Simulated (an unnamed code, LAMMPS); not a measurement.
**Glassy 77Na2O-23TiO2 (mol %) (66 atoms): cost and accuracy of settings**

Aim: see how far forces, energy, pressure and gap of glassy 77Na2O-23TiO2 (mol %) (66 atoms) move when the settings change, and what each change costs. A setting counts as converged where the r.m.s. difference of forces stays under 1 % of the r.m.s. force.

Program: the unnamed code. Level of theory: Kohn-Sham DFT, PBE, PAW (set soft_2), plane waves. Results are calculated unless marked as measured.

## (1) Starting point

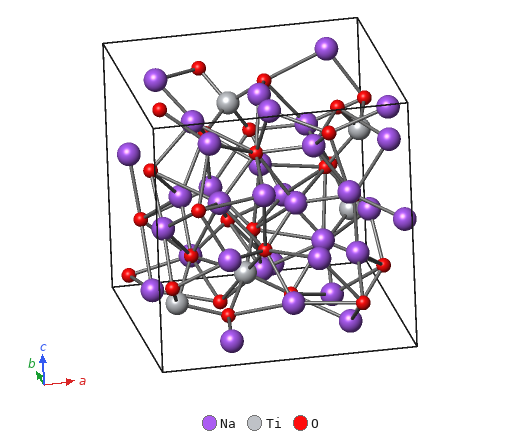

Start, viewed slightly off an axis; sodium purple, titanium light grey, oxygen red.

The cell holds 66 atoms: 34 Na, 5 Ti and 27 O. Its edges and angles: a = 9.332 Å, b = 9.332 Å, c = 9.332 Å, α = 90.0°, β = 90.0°, γ = 90.0°. 66 atoms (34 Na, 5 Ti, 27 O) placed at random at 3.15 g/cm³, melted at 4000 K for 10 ps at fixed volume with the Morse and Coulomb pair potential with partial charges (Pedone, Malavasi, Menziani, Cormack and Segre, J. Phys. Chem. B 110, 11780 (2006)). Quenched from 4000 K to 300 K at 10 K/ps and fixed volume, held 10 ps at zero pressure.

Limits known from the start: The quench rate of 10 K/ps far exceeds what a furnace or splat quench reaches, so expect more defects and frozen-in strain than in a real sample. The network of bonds at the start is that of the classical potential that made the cell, and needn't be the one that DFT or experiment would give. Only the Γ point is sampled, in a cell whose shortest periodic width is 9 Å.

## (2) How the cell was made

A classical potential makes the cell.

This step: classical MD, Morse and Coulomb pair potential with partial charges (Pedone, Malavasi, Menziani, Cormack and Segre, J. Phys. Chem. B 110, 11780 (2006)) (LAMMPS 22 Jul 2025 - Update 4).

Input file in.lmp:

```
# melt-quench of Na34Ti5O27
units metal
atom_style charge
boundary p p p
region box block 0 9.1476 0 9.1476 0 9.1476
create_box 3 box
mass 1 22.9898   # Na
mass 2 47.8670   # Ti
mass 3 15.9990   # O
create_atoms 1 random 34 626220 NULL overlap 1.5 maxtry 2000
create_atoms 2 random 5 626227 NULL overlap 1.5 maxtry 2000
create_atoms 3 random 27 626234 NULL overlap 1.5 maxtry 2000
pair_style hybrid/overlay pedone 5.5 coul/long 8.0
pair_coeff * * coul/long
pair_coeff 1 3 pedone 0.023363 1.763867 3.006315 5   # Na-O
pair_coeff 2 3 pedone 0.024235 2.254703 2.708943 1   # Ti-O
pair_coeff 3 3 pedone 0.042395 1.379316 3.618701 22   # O-O
set type 1 charge 0.6
set type 2 charge 2.4
set type 3 charge -1.2
kspace_style pppm 1.0e-4
neigh_modify delay 0 every 1 check yes
thermo_style custom step time temp pe press density
thermo_modify norm yes
timestep 0.002
thermo 100
min_style cg
minimize 1e-4 1e-4 200 2000
reset_timestep 0
velocity all create 4000 626221 mom yes dist gaussian
fix lim all nve/limit 0.05
fix lan all langevin 4000 4000 0.2 626222 zero yes
thermo 500
run 1000 post no
# [... 7 lines left out ...]
fix md all nvt temp 4000 300 0.2
run 185000 post no
unfix md
thermo 1666
fix md all npt temp 300 300 0.2 iso 0 0 2
run 5000 post no
unfix md
write_dump all custom glass.dump id type xs ys zs modify sort id
```

Run with:

```sh
$ lmp -in in.lmp -log none -nocite
```

Numbers of over 12 decimals in the logs are rounded to 6 here.

The program printed:

```text
LAMMPS (22 Jul 2025 - Update 4)
Created orthogonal box = (0 0 0) to (9.1476 9.1476 9.1476)
Created 34 atoms
Created 5 atoms
Created 27 atoms
PPPM initialization ...
  G vector (1/distance) = 0.37195873
  grid = 9 9 9
  estimated relative force accuracy = 5.0737963e-05
   Step          Time           Temp          PotEng         Press         Density
         0   0              0              0.037320745    789687.41      3.1519664
        79   0.158          0             -6.2402468      47098.821      3.1519664
Minimization stats:
  Stopping criterion = energy tolerance
  Energy initial, next-to-last, final =
    0.0373207448338702  -6.23963796876521  -6.24024679080228
  Force two-norm initial, final = 160.39029 1.2190945
  Iterations, force evaluations = 79 108
   Step          Time           Temp          PotEng         Press         Density
         0   0              4000          -6.2402468      93994.798      3.1519664
       500   1              2270.4747     -5.9849555      109041.77      3.1519664
      1000   2              2304.5087     -5.9785894      134496.94      3.1519664
   Step          Time           Temp          PotEng         Press         Density
      1000   2              2304.5087     -5.9785894      134496.94      3.1519664
      1666   3.332          3991.3007     -5.7632974      196168.34      3.1519664
      2499   4.998          3714.0677     -5.7538761      168515.01      3.1519664
      3332   6.664          4564.3319     -5.7424952      182611.28      3.1519664
      4165   8.33           3737.605      -5.7368575      168269.22      3.1519664
      4998   9.996          3624.772      -5.7637853      149663.58      3.1519664
      5831   11.662         3689.7714     -5.7071894      179607.9       3.1519664
[... 1 line left out ...]
   Step          Time           Temp          PotEng         Press         Density
[... 12 lines left out ...]
   Step          Time           Temp          PotEng         Press         Density
[... 1 line left out ...]
    191590   383.18         323.04282     -6.2773753      10518.313      2.9664583
    193256   386.512        266.03473     -6.2846925     -3287.7791      3.023109
    194922   389.844        319.60771     -6.2890782      977.08489      3.0175586
    196000   392            361.04786     -6.2822028      7199.1672      2.9692464
```

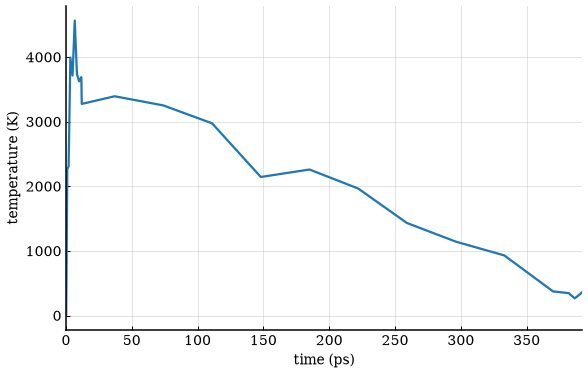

Temperature against time.

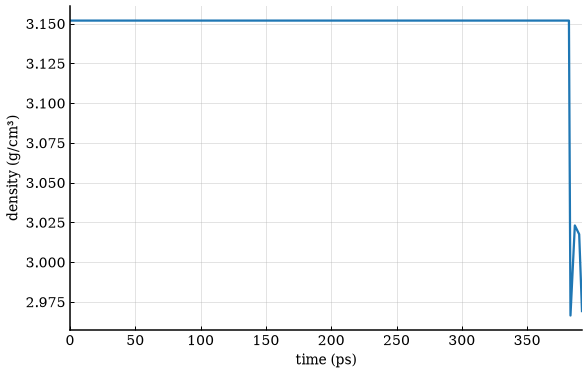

Density, plotted against time.

## (3) Plane-wave single point

This run is the reference for what follows, at a cutoff of 420 eV.

Input file input.yaml:

```yaml
crystal:
  lattice:
    - [9.33152, 0.0, 0.0]
    - [0.0, 9.33152, 0.0]
    - [0.0, 0.0, 9.33152]
  atoms:
    - { symbol: Na, position: [0.52285, 0.59943, 0.58862] }
    - { symbol: Na, position: [0.25659, 0.2103, 0.83652] }
    - { symbol: Na, position: [0.64329, 0.78982, 0.38463] }
    - { symbol: Na, position: [0.4568, 0.18163, 0.61382] }
    - { symbol: Na, position: [0.28488, 0.04788, 0.08115] }
    - { symbol: Na, position: [0.51856, 0.53808, 0.89679] }
    - { symbol: Na, position: [0.24742, 0.50402, 0.82528] }
    - { symbol: Na, position: [0.824, 0.23014, 0.32342] }
    - { symbol: Na, position: [0.20859, 0.61291, 0.48539] }
    - { symbol: Na, position: [0.84242, 0.82647, 0.94946] }
    - { symbol: Na, position: [0.79823, 0.29654, 0.0229] }
    - { symbol: Na, position: [0.74147, 0.50766, 0.2861] }
    - { symbol: Na, position: [0.75275, 0.83062, 0.64949] }
    - { symbol: Na, position: [0.53679, 0.7192, 0.11483] }
    - { symbol: Na, position: [0.93482, 0.06634, 0.96704] }
    - { symbol: Na, position: [0.17274, 0.85028, 0.88388] }
    - { symbol: Na, position: [0.27619, 0.81203, 0.16569] }
    - { symbol: Na, position: [0.77043, 0.06762, 0.63506] }
    - { symbol: Na, position: [0.55298, 0.15815, 0.17057] }
    - { symbol: Na, position: [0.64163, 0.05644, 0.37992] }
    - { symbol: Na, position: [0.68376, 0.31551, 0.74757] }
    - { symbol: Na, position: [0.99, 0.1027, 0.48825] }
    - { symbol: Na, position: [0.3656, 0.81639, 0.43478] }
    - { symbol: Na, position: [0.6187, 0.38914, 0.4939] }
    - { symbol: Na, position: [0.09278, 0.65444, 0.09774] }
    - { symbol: Na, position: [0.62488, 0.96768, 0.04223] }
    - { symbol: Na, position: [0.93912, 0.57068, 0.3718] }
    - { symbol: Na, position: [0.77895, 0.56227, 0.04152] }
    - { symbol: Na, position: [0.50358, 0.25382, 0.93028] }
    - { symbol: Na, position: [0.97176, 0.27398, 0.75802] }
    - { symbol: Na, position: [0.29838, 0.09906, 0.39362] }
    - { symbol: Na, position: [0.08522, 0.33239, 0.4641] }
    - { symbol: Na, position: [0.06358, 0.88549, 0.57847] }
    - { symbol: Na, position: [0.31602, 0.36854, 0.53242] }
    - { symbol: Ti, position: [0.42068, 0.44453, 0.2094] }
    - { symbol: Ti, position: [0.91481, 0.58538, 0.69832] }
    - { symbol: Ti, position: [0.45654, 0.86941, 0.75357] }
    - { symbol: Ti, position: [0.12633, 0.32096, 0.15713] }
    - { symbol: Ti, position: [0.92648, 0.90082, 0.25868] }
    - { symbol: O, position: [0.47514, 0.29846, 0.34749] }
    - { symbol: O, position: [0.58529, 0.78212, 0.86125] }
    - { symbol: O, position: [0.0844, 0.79677, 0.33993] }
    - { symbol: O, position: [0.46959, 0.38801, 0.71518] }
    - { symbol: O, position: [0.08321, 0.17395, 0.27394] }
    - { symbol: O, position: [0.81614, 0.49881, 0.82746] }
    - { symbol: O, position: [0.55095, 0.9441, 0.60668] }
    - { symbol: O, position: [0.31968, 0.28973, 0.09835] }
    - { symbol: O, position: [0.34237, 0.57703, 0.05132] }
    - { symbol: O, position: [0.07387, 0.49277, 0.64747] }
    - { symbol: O, position: [0.0481, 0.89828, 0.07905] }
    - { symbol: O, position: [0.85825, 0.92508, 0.44149] }
    - { symbol: O, position: [0.7811, 0.61005, 0.54653] }
    - { symbol: O, position: [0.07787, 0.27142, 0.97386] }
    - { symbol: O, position: [0.80374, 0.04327, 0.18503] }
    - { symbol: O, position: [0.36957, 0.99212, 0.86172] }
    - { symbol: O, position: [0.48447, 0.58529, 0.33148] }
    - { symbol: O, position: [0.18914, 0.13197, 0.59639] }
    - { symbol: O, position: [0.21221, 0.44888, 0.29885] }
    - { symbol: O, position: [0.96061, 0.4305, 0.18717] }
    - { symbol: O, position: [0.79893, 0.74946, 0.19368] }
    - { symbol: O, position: [0.45137, 0.9408, 0.24848] }
    - { symbol: O, position: [0.7114, 0.12873, 0.86151] }
    - { symbol: O, position: [0.97091, 0.75867, 0.75874] }
    - { symbol: O, position: [0.8269, 0.27976, 0.54271] }
    - { symbol: O, position: [0.33925, 0.7448, 0.68533] }
    - { symbol: O, position: [0.59123, 0.41447, 0.11409] }
kpoints:
  mp_grid: { grid: [1, 1, 1] }
hamiltonian:
  xc: pbe
scf:
  occupations: { method: gaussian, width: 0.025 }
output:
  forces: true
  stress: true
  populations: intrinsic
  dos:
    method: { smearing: { sigma: 0.1 } }
    de: 0.1
    projected: { site_lists: { Na: [Na], O: [O], Ti: [Ti] } }
  eigenvalues: true
  write_density: true
  write_potential: true
  volumetric_format: npy
  elf: true
```

Run with:

```sh
$ dft run input.yaml --threads 4 --pin off --max-ram 8192MiB --backend cpu --events-out ev --progress --plain --runs-dir out
```

The program printed:

```text
Engine: dft, aarch64-unknown-linux-gnu
Pseudopotentials: kind: paw
Pseudopotential: Na, paw, valence charge 9, recommended cutoff 420 eV (normal), Na.paw
Pseudopotential: Ti, paw, valence charge 12, recommended cutoff 420 eV (normal), Ti.paw
Pseudopotential: O, paw, valence charge 6, recommended cutoff 420 eV (normal), O.paw
[... 5 lines on functional and potentials left out ...]
Crystal: 66 atoms, lattice volume = 812.563 Å³
Basis set: ecut = 420 eV, 15895 PW (Γ), exchange–correlation on 128×128×128 points (8 copies of the dense FFT grid, shifted against one another)
Bands: 330, of which v1, the nominal top of the filled ones, is band 264 counted from 1 (263 counted from 0)
Symmetry: 1 space group operations
Space group: P1 (ITA 1), of the structure as read, at distance tolerance 9.3e-5 Å
k-points: 1
[... 7 lines on functional and potentials left out ...]
Initial density: superposition of atomic densities (neutral atoms: chi_scale 0, normalization atom), corrected by the library's trained network
Initial wavefunctions: pseudopotential atomic-orbital guess
Functional: x = pbe(κ = 0.804, μ = 0.219515), c = pbe(β = 0.066725)
SCF iter   1: F=—  HF=-78391.929674 eV  |F-HF|=—  |Δ(HF+E_count)|=         —  Δρ=4.48e-3  dr2=2.74e-1  ethr=1.77e-3  ⟨swp⟩=5.0  Hψ=1215  notcnv=0  defer=56
preconditioner: auto → Resta (q_TF=auto, 2.539 Å⁻¹)  ε∞=2.7  [insulator: Δε(μ)=2.055 eV  Ē_g=20.252 eV  σ=0.025 eV  W_gap=1.00  n_scr=250 (ndim 8)  ℏωp=26.7 eV  f_vac=0.072  D(μ)=0.00/eV (n_scr^D=0)  ε∞_Penn≈2.7]
SCF iter   2: F=—  HF=-78391.882263 eV  |F-HF|=—  |Δ(HF+E_count)|=   4.74e-2  Δρ=3.16e-3  dr2=8.01e-2  ethr=5.18e-5  ⟨swp⟩=2.0  Hψ=601  notcnv=0  defer=58
SCF iter   3: F=—  HF=-78391.870339 eV  |F-HF|=—  |Δ(HF+E_count)|=   1.19e-2  Δρ=1.23e-3  dr2=2.18e-2  ethr=1.52e-5  ⟨swp⟩=3.0  Hψ=507  notcnv=0  defer=58
SCF iter   4: F=—  HF=-78391.867942 eV  |F-HF|=—  |Δ(HF+E_count)|=   2.40e-3  Δρ=7.15e-4  dr2=6.55e-3  ethr=4.12e-6  ⟨swp⟩=2.0  Hψ=383  notcnv=0  defer=58
SCF iter   5: F=—  HF=-78391.866954 eV  |F-HF|=—  |Δ(HF+E_count)|=   9.88e-4  Δρ=2.14e-4  dr2=6.11e-4  ethr=1.24e-6  ⟨swp⟩=2.0  Hψ=383  notcnv=0  defer=58
SCF iter   6: F=—  HF=-78391.867020 eV  |F-HF|=—  |Δ(HF+E_count)|=   6.61e-5  Δρ=1.00e-4  dr2=1.06e-4  ethr=1.16e-7  ⟨swp⟩=2.0  Hψ=490  notcnv=0  defer=58
SCF iter   7: F=—  HF=-78391.867069 eV  |F-HF|=—  |Δ(HF+E_count)|=   4.86e-5  Δρ=4.29e-5  dr2=1.71e-5  ethr=2.00e-8  ⟨swp⟩=2.0  Hψ=535  notcnv=0  defer=58
SCF iter   8: F=—  HF=-78391.868234 eV  |F-HF|=—  |Δ(HF+E_count)|=   1.17e-3  Δρ=2.17e-5  dr2=3.91e-6  ethr=3.24e-9  ⟨swp⟩=2.0  Hψ=593  notcnv=0  defer=58
SCF iter   9: F=—  HF=-78391.868236 eV  |F-HF|=—  |Δ(HF+E_count)|=   1.70e-6  Δρ=9.40e-6  dr2=7.98e-7  ethr=7.41e-10  ⟨swp⟩=2.0  Hψ=497  notcnv=0  defer=58
SCF iter  10: F=—  HF=-78391.868236 eV  |F-HF|=—  |Δ(HF+E_count)|=   3.59e-7  Δρ=5.72e-6  dr2=3.21e-7  ethr=1.51e-10  ⟨swp⟩=2.0  Hψ=532  notcnv=0  defer=58
SCF iter  11: F=-78391.868236 eV  HF=-78391.868236 eV  |F-HF|=2.15e-9  |Δ(HF+E_count)|=   4.82e-8  Δρ=2.23e-6  dr2=4.60e-8  ethr=1.89e-11  ⟨swp⟩=11.0  Hψ=2190  notcnv=0
SCF 1 converged in 11 iterations: F = -78391.868236 eV  dr2 = 4.60e-8
  greatest PAW one-centre occupation: 1.001 electrons in one spin orbital (limit 2), on the Na atom at site 21 (counted from 0), in its partial waves of l = 1
SCF converged after 11 iterations
Free energy (F): -78391.868236 eV
Harris-Foulkes:  -78391.868236 eV  (|F-HF|=2.15e-9)
Internal energy: -78391.868236 eV  (E = F + TS)
E sigma→0 (E₀):  -78391.868236 eV
Fermi energy:    7.038223 eV
--- Per-component energies (eV) ---
  E_band       = -7734.976623
  E_kinetic    = 10278.550573
  E_local      = -54340.982555  (includes V_loc(G=0)·N_el)
  E_nonlocal   = 5243.142875
  E_hartree    = 19577.716711
  E_xc         = -3860.029719
  E_vxc        = -4927.413763  (∫ρ·V_xc dr)
  E_paw        = -18438.847028  (= ΣΔE_a)
  E_vpaw       = -3143.771669  (= ΣTr[D̂ρ^β])
  E_aug_tail   = 0.065434  (compensation charges beyond the density's cutoff)
  E_ewald      = -36851.484528
  E_smearing   = -0.000000  (= −TS)
  E_closure    = 0.000000  (closes the sum)
  Σ components = -78391.868236   (vs F -78391.868236, Δ=0.00e0)
--- Forces (eV/Å), atoms counted from 1 ---
  atom   1  Na     0.15761082     0.30280519     0.58490198
  atom   2  Na    -0.39194292    -0.41372059    -0.47842207
  atom   3  Na     0.46111803    -0.36595939    -0.31501927
  atom   4  Na    -0.11294283    -1.67106807     0.26308309
  atom   5  Na    -0.78920733     0.71223680     0.41963151
  atom   6  Na     0.21184183     0.48120465    -0.24018871
  atom   7  Na    -0.09909775     0.31441780     0.21387767
  atom   8  Na     1.20963928     0.46987058    -1.28213412
  atom   9  Na    -0.32416780     0.41937458    -0.35594751
  atom  10  Na    -0.11264465    -0.42981375     0.08457674
  atom  11  Na     0.82037013    -0.01097039     0.19081569
  atom  12  Na    -1.36452864     0.18973307    -0.07725866
  atom  13  Na     0.14413290    -1.01609970     0.25813488
  atom  14  Na    -0.17218521     0.06485484     0.29723495
[...]
atom  65  O     -2.53900734    -2.71613811    -1.87908066
  atom  66  O      2.17849931    -0.29074006    -1.66590764
  max |Σ_I F_I| component: 5.46e-5 eV/Å
--- Stress (GPa, compression-positive) ---
        7.456034       0.805140       0.831240
        0.805140      11.849747       0.173104
        0.831240       0.173104       7.454866
  P = ⅓ Tr σ = 8.9202 GPa (89.202 kbar)
--- Band table (eV) ---
  k-point 0: bands = ["-50.0876", "-49.9741", "-49.7784", "-49.4045", [... 314 levels ...], "14.2782", "14.3477", "14.4642", "14.6470", "14.7882", "14.8518", "14.8943", "15.0073", "15.1230", "15.1943", "15.2541", "15.3424"]
--- intrinsic populations: 66 sites ---
  site symbol       q [e]
     0     Na      8.2831
     1     Na      8.2924
     2     Na      8.2812
[...]
65      O      7.1043
  spilling = 0.000000 (of n_electrons = 528.000000)
```

Run time: 11 s. Hardware: 4 threads of Arm Neoverse V2, shared host; peak memory 1.1 GiB; 40 s of CPU time.

Reading the cycles: dr2 is the Hartree energy of the density residual (eV), the measure of convergence; HF is the Harris–Foulkes estimate of the energy, which meets the free energy F at convergence.

The run gave:

- free energy: -78391.8682 eV
- free energy per atom: -1187.7556 eV/atom
- SCF cycles: 11
- pressure: 8.92 GPa
- r.m.s. force component: 0.9707 eV/Å
- longest force: 4.166 eV/Å
- Fermi energy: 7.038 eV
- gap (highest filled to lowest empty level): 1.969 eV

The r.m.s. force component of 0.97 eV/Å and the pressure of 8.9 GPa set the scale for the differences below.

## (4) Support functions low

The cell is solved in localised support functions.

This step: Kohn-Sham DFT, PBE, PAW (set soft_2), localised support functions (low) (unnamed code).

input.yaml, the sections that differ from step 3:

```yaml
scf:
  occupations: { method: gaussian, width: 0.025 }
  eigensolver: { kind: { support_functions: { accuracy: low } } }
  max_iter: 150
output:
  forces: true
  stress: true
  populations: true
  dos:
    method: { smearing: { sigma: 0.15 } }
    de: 0.1
    projected: { site_lists: { Na: [Na], O: [O], Ti: [Ti] } }
  eigenvalues: true
# crystal, kpoints, hamiltonian: as in step 3
```

The program printed:

```text
Warning: scf.eigensolver.kind.support_functions: disabling space-group detection — the functions' gradient is summed over unrotated k-points, so no spatial operation reduces the k-mesh or symmetrises the density; time reversal is kept, so that k and −k are solved as one point where they differ and the mesh holds both, and exact exchange and, on two spinor components, a DFT+U term hold to it where the run has them: [...]
settings of this run that can trade accuracy for cost: scf.eigensolver.kind.support_functions; scf.eigensolver.kind.support_functions.accuracy: low [...]
[...]
Crystal: 66 atoms, lattice volume = 812.563 Å³
Basis set: ecut = 420 eV, 15895 PW (Γ), exchange–correlation on 144×144×144 points (8 copies of the dense FFT grid, shifted against one another)
Bands: 317, of which v1, the nominal top of the filled ones, is band 264 counted from 1 (263 counted from 0)
Symmetry: 1 space group operations
k-points: 1
[...]
SCF iter   1: F=—  HF=-78400.333734 eV  |F-HF|=—  |Δ(HF+E_count)|=         —  Δρ=8.94e-2  dr2=9.90e1  ethr=1.00e-1
[...]
SCF iter  11: F=—  HF=-78392.086271 eV  |F-HF|=—  |Δ(HF+E_count)|=   5.82e-4  Δρ=2.52e-5  dr2=1.58e-5  ethr=1.43e-8  κ⁻¹=2.2e-6(r=7)
SCF iter  12: F=-78392.086732 eV  HF=-78392.086734 eV  |F-HF|=2.21e-6  |Δ(HF+E_count)|=   4.64e-4  Δρ=1.45e-5  dr2=3.71e-6  ethr=3.00e-9
SCF 1 converged in 12 iterations: F = -78392.092320 eV  dr2 = 3.71e-6
[...]
output.dos: on the support functions the solved levels are converged up to 5.002 eV from the Fermi level, so that the curves end at 4.124 eV, below the run's highest bands: a larger scf.n_extra_bands or scf.max_iter (beside forces or a stress its default or more) can extend them
SCF converged after 12 iterations
Stability not checked: this state was not tested for a lower state beside it, because the mixer in use, unlike msr1, does not test its closes by its own steps (another_mixer; see scf.mixing.algorithm and scf.lower_state_search)
Free energy (F): -78392.092320 eV
[...]
Internal energy: -78392.092320 eV  (E = F + TS)
E sigma→0 (E₀):  -78392.092320 eV
Fermi energy:    7.038408 eV
[...]
Σ components = -78392.092320   (vs F -78392.092320, Δ=0.00e0)
--- Forces (eV/Å), atoms counted from 1 ---
  atom   1  Na     0.15745455     0.30292480     0.58505489
  atom   2  Na    -0.39215973    -0.41389581    -0.47832302
  atom   3  Na     0.46118725    -0.36601381    -0.31501407
  atom   4  Na    -0.11309831    -1.67100744     0.26297652
[...]
atom  66  O      2.17555609    -0.29054065    -1.66444116
  max |Σ_I F_I| component: 1.49e-3 eV/Å
--- Stress (GPa, compression-positive) ---
        7.449518       0.804914       0.832014
        0.804914      11.845726       0.172044
        0.832014       0.172043       7.448355
  P = ⅓ Tr σ = 8.9145 GPa (89.145 kbar)
--- Band table (eV) ---
[...]
--- Löwdin populations: 66 sites ---
  site symbol       q [e]
     0     Na      8.2793
     1     Na      8.2885
     2     Na      8.2761
[...]
65      O      7.0215
  spilling = 0.004826 (of n_electrons = 528.000000)
[...]
```

The job ended after 2 min (4 threads; peak memory 2.6 GiB; 7.9 min of CPU time).

The program notes that the band table was not solved further than the SCF left it and it switched symmetry off.

Keys that differ from the reference: support_functions.accuracy = "low" and scf.max_iter = 150.

Forces differ from the reference by 1.2 meV/Å r.m.s., 0.13 % of their size, well within a tolerance of 1 %; the energy by -3.4 meV/atom. It took 2 min and 12 cycles; the reference's time can't be set against it, since the two runs asked for unlike analyses.

[end of part 1 of 4]

[Logs are printed without paths, hosts, clocks, repeated set-up lines and the standing remarks that a program may print on its own settings, such as how far it seeks lower states.]

[Hosts, paths, dates, database ids (printed as entryN), source tags and the programs' standing remarks are cut or masked in the printed files.]
